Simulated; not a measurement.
**Geometry relaxation, with input and output: Ti9C (part 1 of 3)**

Ti9C (slab, 10 atoms in the cell), computed with DFT PBE, scalar-relativistic, plane waves, PAW, PAW set soft_1, no spin polarisation.

The structure derives from a Materials Project entry. The input holds or restrains some coordinates. Forces given for the steps count only the free coordinates.

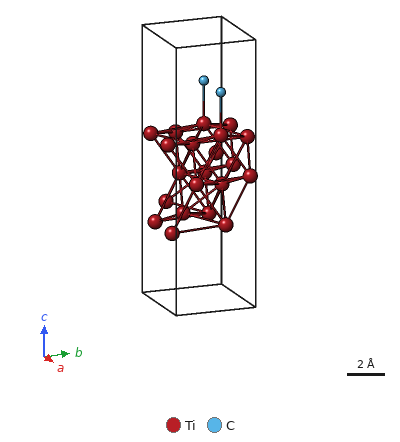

The starting structure (ball-and-stick view of the 2 × 1 repeat of the cell, with the vacuum cut short, seen slightly off an axis). An atom can appear more than once, as a periodic image.

**The input**
```yaml
crystal:
  lattice:
    - [4.5793473381, 0.0, 0.0]
    - [-2.289673669, 4.8731803173, 0.0]
    - [0.0, 0.0, 20.8008029151]
  atoms:
    - { symbol: Ti, position: [0.5259511637, 0.0519023274, 0.1923002692] }
    - { symbol: Ti, position: [0.8311413964, 0.6622827928, 0.2107665511] }
    - { symbol: Ti, position: [0.1363316291, 0.2726632583, 0.229232833] }
    - { symbol: Ti, position: [0.3570925601, 0.7141851202, 0.3030979608] }
    - { symbol: Ti, position: [0.6640848043, 0.3281368308, 0.3193552719] }
    - { symbol: Ti, position: [0.9697449181, 0.9393324572, 0.3378269334] }
    - { symbol: Ti, position: [0.1905287662, 0.3816414177, 0.4115069879] }
    - { symbol: Ti, position: [0.5011079475, 0.002559326, 0.4254608491] }
    - { symbol: Ti, position: [0.8026484393, 0.6055378327, 0.4471367261] }
    - { symbol: C, position: [0.8026484393, 0.6055378327, 0.5605938849] }
basis:
  ecutwfc: 420
kpoints:
  mp_grid: { grid: [7, 6, 1] }
hamiltonian:
  xc: pbe
  pseudopotentials: { kind: paw, paw: { folder: soft_1 } }
scf:
  occupations: { method: gaussian, width: 0.1 }
output:
  forces: true
  eigenvalues: true
  write_density: true
  write_potential: true
  elf: true
  volumetric_format: npy
relax:
  adjacent_minimum: "off"
  f_tol: 0.025
  max_steps: 16
  constraints: [{ sites: [0, 1, 2, 3, 4, 5, 6, 7, 8] }, { sites: [9], fix: xy }]
efield:
  axis: 3
  dipole_correction: true
  ramp_width: 0.04
```

Launch command:
```bash
dft run input.yaml --threads 4 --pin off --max-ram 12288MiB --backend cpu --events-out ev --progress --plain --runs-dir out
```

**Output**
```
Engine: dft, aarch64-unknown-linux-gnu
Pseudopotentials: kind: paw
Pseudopotential: Ti, paw, valence charge 12, recommended cutoff 420 eV (normal), [file]
Pseudopotential: C, paw, valence charge 4, recommended cutoff 420 eV (normal), [file]
Functional definition: PBE
  parameter kappa = 0.804
  parameter beta = 0.06672455060314922
  exchange = pbe_x(kappa = kappa, mu = beta*pi^2/3)
  correlation = pbe_c(beta = beta)
Crystal: 10 atoms, lattice volume = 464.190 Å³
Basis set: ecut = 420 eV, 9023 PW (Γ), exchange–correlation on 64×72×288 points (8 copies of the dense FFT grid, shifted against one another)
Bands: 68, of which v1, the nominal top of the filled ones, is band 56 counted from 1 (55 counted from 0)
Symmetry: 1 space group operations
Space group: P1 (ITA 1), of the structure as read, at distance tolerance 7.7e-5 Å
k-points: 22 of 42 (time reversal used)
Non-local potential: Ti, projectors of the file, l = 0: 3, l = 1: 2, l = 2: 3, l = 3: 1
Non-local potential: C, projectors of the file, l = 0: 2, l = 1: 2, l = 2: 1
PAW form: soft (Blöchl's): semilocal exchange-correlation on the pseudo side does not see the compensation charge
PAW one-centre angular grid: Ti, 590 points (default); XC on 64 Gauss nodes
PAW one-centre angular grid: C, 110 points (default); XC on 64 Gauss nodes
Initial density: superposition of atomic densities (neutral atoms: chi_scale 0, normalization atom)
Initial wavefunctions: pseudopotential atomic-orbital guess
Functional: x = pbe(κ = 0.804, μ = 0.2195149727645171), c = pbe(β = 0.06672455060314922)
SCF iter   1: F=—  HF=-22746.197356 eV  |F-HF|=—  |Δ(HF+E_count)|=         —  Δρ=6.75e-2  dr2=2.10e2  ethr=3.10e-3  p=-0.000 e·Å  D=-3.76e-7 V/Å  ΔV_dip=0.00 eV  dr2_dipole=9.53e0  V_vac-E_F(+/−)=7.82/7.82 eV  ⟨swp⟩=10.0  Hψ=7012  notcnv=0
efield: sawtooth ramp at fractional position 0.8564 (placed from the atoms, in the widest stretch of the axis that holds none; the zero of the levels goes with the place), width 0.0400; the density the first Hamiltonian is built on has a dipole p = -0.000 e·Å; the dipole correction subtracts the counter field D = -3.76e-7 V/Å, which shifts the + side's vacuum level by +0.00 eV against the − side's; the planar-averaged density in the ramp window peaks in size at 2.7e-6 e/Å³
preconditioner: auto → LDOS  [metal: Δε(μ)=0.012 eV  Ē_g=2.857 eV  σ=0.100 eV  W_gap=0.07  n_scr=80 (ndim 8)  ℏωp=10.9 eV  f_vac=0.518  D(μ)=17.11/eV (n_scr^D=128)  β→1.0]
SCF iter   2: F=—  HF=-22742.959101 eV  |F-HF|=—  |Δ(HF+E_count)|=    3.24e0  Δρ=6.84e-2  dr2=1.51e2  ethr=3.10e-3  p=-0.414 e·Å  D=-1.62e-1 V/Å  ΔV_dip=3.36 eV  dr2_dipole=1.75e-1  V_vac-E_F(+/−)=5.30/1.94 eV  ⟨swp⟩=8.0  Hψ=4943  notcnv=0  defer=48
SCF iter   3: F=—  HF=-22736.870019 eV  |F-HF|=—  |Δ(HF+E_count)|=    6.09e0  Δρ=1.78e-2  dr2=4.44e0  ethr=3.10e-3  p=-0.194 e·Å  D=-7.58e-2 V/Å  ΔV_dip=1.58 eV  dr2_dipole=1.59e0  V_vac-E_F(+/−)=6.26/4.69 eV  ⟨swp⟩=6.0  Hψ=3888  notcnv=0  defer=90
SCF iter   4: F=—  HF=-22736.704522 eV  |F-HF|=—  |Δ(HF+E_count)|=   1.65e-1  Δρ=7.59e-3  dr2=1.71e0  ethr=3.10e-3  p=-0.224 e·Å  D=-8.73e-2 V/Å  ΔV_dip=1.82 eV  dr2_dipole=1.05e0  V_vac-E_F(+/−)=6.36/4.54 eV  ⟨swp⟩=3.0  Hψ=1909  notcnv=0  defer=81
SCF iter   5: F=—  HF=-22736.690608 eV  |F-HF|=—  |Δ(HF+E_count)|=   1.39e-2  Δρ=4.77e-3  dr2=6.51e-1  ethr=1.53e-3  p=-0.257 e·Å  D=-1.00e-1 V/Å  ΔV_dip=2.08 eV  dr2_dipole=3.92e-1  V_vac-E_F(+/−)=6.44/4.35 eV  ⟨swp⟩=2.4  Hψ=1813  notcnv=0  defer=80
SCF iter   6: F=—  HF=-22736.686678 eV  |F-HF|=—  |Δ(HF+E_count)|=   3.93e-3  Δρ=2.89e-3  dr2=7.71e-2  ethr=5.82e-4  p=-0.282 e·Å  D=-1.10e-1 V/Å  ΔV_dip=2.28 eV  dr2_dipole=1.68e-2  V_vac-E_F(+/−)=6.48/4.20 eV  ⟨swp⟩=2.1  Hψ=1915  notcnv=0  defer=80
SCF iter   7: F=—  HF=-22736.681317 eV  |F-HF|=—  |Δ(HF+E_count)|=   5.36e-3  Δρ=9.84e-4  dr2=9.11e-3  ethr=6.89e-5  p=-0.291 e·Å  D=-1.14e-1 V/Å  ΔV_dip=2.36 eV  dr2_dipole=1.25e-3  V_vac-E_F(+/−)=6.47/4.11 eV  ⟨swp⟩=2.2  Hψ=2041  notcnv=0  defer=79
SCF iter   8: F=—  HF=-22736.681619 eV  |F-HF|=—  |Δ(HF+E_count)|=   3.02e-4  Δρ=3.93e-4  dr2=2.06e-3  ethr=8.14e-6  p=-0.295 e·Å  D=-1.15e-1 V/Å  ΔV_dip=2.39 eV  dr2_dipole=2.22e-4  V_vac-E_F(+/−)=6.45/4.06 eV  ⟨swp⟩=2.1  Hψ=1924  notcnv=0  defer=79
SCF iter   9: F=—  HF=-22736.681684 eV  |F-HF|=—  |Δ(HF+E_count)|=   6.44e-5  Δρ=1.83e-4  dr2=3.07e-4  ethr=1.84e-6  p=-0.296 e·Å  D=-1.15e-1 V/Å  ΔV_dip=2.40 eV  dr2_dipole=4.61e-7  V_vac-E_F(+/−)=6.43/4.03 eV  ⟨swp⟩=2.2  Hψ=1850  notcnv=0  defer=79
SCF iter  10: F=—  HF=-22736.681693 eV  |F-HF|=—  |Δ(HF+E_count)|=   9.12e-6  Δρ=6.92e-5  dr2=8.73e-5  ethr=2.74e-7  p=-0.297 e·Å  D=-1.16e-1 V/Å  ΔV_dip=2.41 eV  dr2_dipole=2.72e-5  V_vac-E_F(+/−)=6.43/4.02 eV  ⟨swp⟩=2.1  Hψ=1912  notcnv=0  defer=79
SCF iter  11: F=-22736.681693 eV  HF=-22736.681695 eV  |F-HF|=2.18e-6  |Δ(HF+E_count)|=   2.27e-6  Δρ=1.97e-5  dr2=4.31e-6  ethr=1.40e-8  p=-0.297 e·Å  D=-1.16e-1 V/Å  ΔV_dip=2.41 eV  dr2_dipole=7.58e-7  V_vac-E_F(+/−)=6.42/4.01 eV  ⟨swp⟩=32.3  Hψ=17221  notcnv=0
SCF 1 converged in 11 iterations: F = -22736.681693 eV  dr2 = 4.31e-6
  greatest PAW one-centre occupation: 0.999 electrons in one spin orbital (limit 2), on the Ti atom at site 4 (counted from 0), in its partial waves of l = 0
relax step   1: F+E_penalty+E_count = -22736.68169290 eV  Δ(F+E_penalty+E_count) = +0.000e0 eV  max|allowed force component| = 2.721e0 eV/Å  Δτ_max = 0.0000 Å  (11 SCF iters, dr2 threshold 1.56e-5 eV, accepted)
Initial density: handed on by an earlier stage of this run
Initial wavefunctions: those handed on with the density
SCF iter   1: F=—  HF=-22737.453659 eV  |F-HF|=—  |Δ(HF+E_count)|=         —  Δρ=2.05e-2  dr2=1.57e1  ethr=3.10e-3  p=-0.297 e·Å  D=-1.16e-1 V/Å  ΔV_dip=2.41 eV  dr2_dipole=7.49e0  V_vac-E_F(+/−)=6.50/4.09 eV  ⟨swp⟩=3.0  Hψ=2740  notcnv=0  defer=40
efield: sawtooth ramp at fractional position 0.8564 (handed on by an earlier solve), width 0.0400; the density the first Hamiltonian is built on has a dipole p = -0.297 e·Å; the dipole correction subtracts the counter field D = -1.16e-1 V/Å, which shifts the + side's vacuum level by +2.41 eV against the − side's; the planar-averaged density in the ramp window peaks in size at 9.8e-6 e/Å³
preconditioner: auto → LDOS  [metal: Δε(μ)=0.006 eV  Ē_g=2.409 eV  σ=0.100 eV  W_gap=0.03  n_scr=80 (ndim 8)  ℏωp=10.9 eV  f_vac=0.535  D(μ)=19.82/eV (n_scr^D=168)  β→1.0]
SCF iter   2: F=—  HF=-22737.350343 eV  |F-HF|=—  |Δ(HF+E_count)|=   1.03e-1  Δρ=2.18e-2  dr2=9.87e0  ethr=3.10e-3  p=-0.342 e·Å  D=-1.33e-1 V/Å  ΔV_dip=2.77 eV  dr2_dipole=4.36e0  V_vac-E_F(+/−)=6.72/3.95 eV  ⟨swp⟩=2.0  Hψ=1844  notcnv=0  defer=53
SCF iter   3: F=—  HF=-22737.223171 eV  |F-HF|=—  |Δ(HF+E_count)|=   1.27e-1  Δρ=8.48e-3  dr2=1.60e0  ethr=3.10e-3  p=-0.327 e·Å  D=-1.27e-1 V/Å  ΔV_dip=2.65 eV  dr2_dipole=6.96e-1  V_vac-E_F(+/−)=6.63/3.98 eV  ⟨swp⟩=1.0  Hψ=1438  notcnv=0  defer=53
SCF iter   4: F=—  HF=-22737.206238 eV  |F-HF|=—  |Δ(HF+E_count)|=   1.69e-2  Δρ=1.17e-3  dr2=4.29e-2  ethr=1.43e-3  p=-0.315 e·Å  D=-1.23e-1 V/Å  ΔV_dip=2.55 eV  dr2_dipole=1.65e-2  V_vac-E_F(+/−)=6.56/4.01 eV  ⟨swp⟩=1.0  Hψ=1438  notcnv=0  defer=57
SCF iter   5: F=—  HF=-22737.206318 eV  |F-HF|=—  |Δ(HF+E_count)|=   8.02e-5  Δρ=5.33e-4  dr2=3.57e-3  ethr=3.83e-5  p=-0.314 e·Å  D=-1.22e-1 V/Å  ΔV_dip=2.55 eV  dr2_dipole=1.01e-3  V_vac-E_F(+/−)=6.55/4.00 eV  ⟨swp⟩=2.0  Hψ=2152  notcnv=0  defer=50
SCF iter   6: F=—  HF=-22737.206400 eV  |F-HF|=—  |Δ(HF+E_count)|=   8.19e-5  Δρ=2.07e-4  dr2=5.92e-4  ethr=3.19e-6  p=-0.312 e·Å  D=-1.21e-1 V/Å  ΔV_dip=2.53 eV  dr2_dipole=2.03e-4  V_vac-E_F(+/−)=6.53/4.00 eV  ⟨swp⟩=1.9  Hψ=1570  notcnv=0  defer=50
SCF iter   7: F=—  HF=-22737.206441 eV  |F-HF|=—  |Δ(HF+E_count)|=   4.11e-5  Δρ=1.24e-4  dr2=1.79e-4  ethr=5.28e-7  p=-0.310 e·Å  D=-1.21e-1 V/Å  ΔV_dip=2.51 eV  dr2_dipole=1.57e-5  V_vac-E_F(+/−)=6.52/4.00 eV  ⟨swp⟩=2.0  Hψ=1975  notcnv=0  defer=50
SCF iter   8: F=-22737.206399 eV  HF=-22737.206442 eV  |F-HF|=4.35e-5  |Δ(HF+E_count)|=   1.71e-6  Δρ=4.14e-5  dr2=3.72e-5  ethr=8.93e-8  p=-0.309 e·Å  D=-1.21e-1 V/Å  ΔV_dip=2.51 eV  dr2_dipole=1.34e-5  V_vac-E_F(+/−)=6.51/4.00 eV  ⟨swp⟩=26.1  Hψ=14521  notcnv=0
SCF 2 converged in 8 iterations: F = -22737.206399 eV  dr2 = 3.72e-5
relax step   2: F+E_penalty+E_count = -22737.20639891 eV  Δ(F+E_penalty+E_count) = -5.247e-1 eV  max|allowed force component| = 2.619e0 eV/Å  Δτ_max = 0.1950 Å  (8 SCF iters, dr2 threshold 1.00e-4 eV, accepted)
SCF iter   1: F=—  HF=-22737.994927 eV  |F-HF|=—  |Δ(HF+E_count)|=         —  Δρ=2.11e-2  dr2=1.55e1  ethr=3.10e-3  p=-0.309 e·Å  D=-1.21e-1 V/Å  ΔV_dip=2.51 eV  dr2_dipole=6.72e0  V_vac-E_F(+/−)=6.59/4.08 eV  ⟨swp⟩=3.0  Hψ=2738  notcnv=0  defer=48
efield: sawtooth ramp at fractional position 0.8564 (handed on by an earlier solve), width 0.0400; the density the first Hamiltonian is built on has a dipole p = -0.309 e·Å; the dipole correction subtracts the counter field D = -1.21e-1 V/Å, which shifts the + side's vacuum level by +2.51 eV against the − side's; the planar-averaged density in the ramp window peaks in size at 9.0e-6 e/Å³
preconditioner: auto → LDOS  [metal: Δε(μ)=0.024 eV  Ē_g=2.433 eV  σ=0.100 eV  W_gap=0.13  n_scr=80 (ndim 8)  ℏωp=10.9 eV  f_vac=0.540  D(μ)=18.58/eV (n_scr^D=152)  β→1.0]
SCF iter   2: F=—  HF=-22737.881070 eV  |F-HF|=—  |Δ(HF+E_count)|=   1.14e-1  Δρ=2.04e-2  dr2=1.21e1  ethr=3.10e-3  p=-0.336 e·Å  D=-1.31e-1 V/Å  ΔV_dip=2.73 eV  dr2_dipole=5.08e0  V_vac-E_F(+/−)=6.66/3.93 eV  ⟨swp⟩=2.0  Hψ=2380  notcnv=0  defer=58
SCF iter   3: F=—  HF=-22737.670509 eV  |F-HF|=—  |Δ(HF+E_count)|=   2.11e-1  Δρ=3.34e-3  dr2=2.06e-1  ethr=3.10e-3  p=-0.321 e·Å  D=-1.25e-1 V/Å  ΔV_dip=2.60 eV  dr2_dipole=8.83e-2  V_vac-E_F(+/−)=6.59/3.99 eV  ⟨swp⟩=1.6  Hψ=1482  notcnv=0  defer=58
SCF iter   4: F=—  HF=-22737.674253 eV  |F-HF|=—  |Δ(HF+E_count)|=   3.74e-3  Δρ=1.71e-3  dr2=8.87e-2  ethr=1.84e-4  p=-0.314 e·Å  D=-1.23e-1 V/Å  ΔV_dip=2.55 eV  dr2_dipole=3.31e-2  V_vac-E_F(+/−)=6.55/4.00 eV  ⟨swp⟩=1.8  Hψ=1881  notcnv=0  defer=52
SCF iter   5: F=—  HF=-22737.673708 eV  |F-HF|=—  |Δ(HF+E_count)|=   5.45e-4  Δρ=2.67e-4  dr2=6.26e-4  ethr=7.92e-5  p=-0.312 e·Å  D=-1.21e-1 V/Å  ΔV_dip=2.53 eV  dr2_dipole=4.94e-5  V_vac-E_F(+/−)=6.52/4.00 eV  ⟨swp⟩=1.6  Hψ=1484  notcnv=0  defer=52
SCF iter   6: F=—  HF=-22737.673449 eV  |F-HF|=—  |Δ(HF+E_count)|=   2.59e-4  Δρ=1.77e-4  dr2=1.00e-3  ethr=5.58e-7  p=-0.309 e·Å  D=-1.20e-1 V/Å  ΔV_dip=2.51 eV  dr2_dipole=5.94e-4  V_vac-E_F(+/−)=6.50/4.00 eV  ⟨swp⟩=2.9  Hψ=1999  notcnv=0  defer=52
SCF iter   7: F=—  HF=-22737.673453 eV  |F-HF|=—  |Δ(HF+E_count)|=   4.18e-6  Δρ=1.08e-4  dr2=1.35e-4  ethr=5.58e-7  p=-0.307 e·Å  D=-1.19e-1 V/Å  ΔV_dip=2.49 eV  dr2_dipole=6.16e-8  V_vac-E_F(+/−)=6.48/4.00 eV  ⟨swp⟩=2.0  Hψ=1640  notcnv=0  defer=52
SCF iter   8: F=-22737.673437 eV  HF=-22737.673446 eV  |F-HF|=9.06e-6  |Δ(HF+E_count)|=   7.51e-6  Δρ=2.58e-5  dr2=1.28e-5  ethr=8.93e-8  p=-0.306 e·Å  D=-1.19e-1 V/Å  ΔV_dip=2.48 eV  dr2_dipole=8.98e-8  V_vac-E_F(+/−)=6.48/4.00 eV  ⟨swp⟩=23.7  Hψ=14526  notcnv=0
SCF 3 converged in 8 iterations: F = -22737.673437 eV  dr2 = 1.28e-5
relax step   3: F+E_penalty+E_count = -22737.67343657 eV  Δ(F+E_penalty+E_count) = -4.670e-1 eV  max|allowed force component| = 2.053e0 eV/Å  Δτ_max = 0.1950 Å  (8 SCF iters, dr2 threshold 1.00e-4 eV, accepted)
```

The PBE relaxation behind this (10 atoms in its input) took 2.4 min of wall time on 4 threads of Arm Neoverse V2, with a peak memory of 1.1 GiB. The host was shared, and the program was a development build.
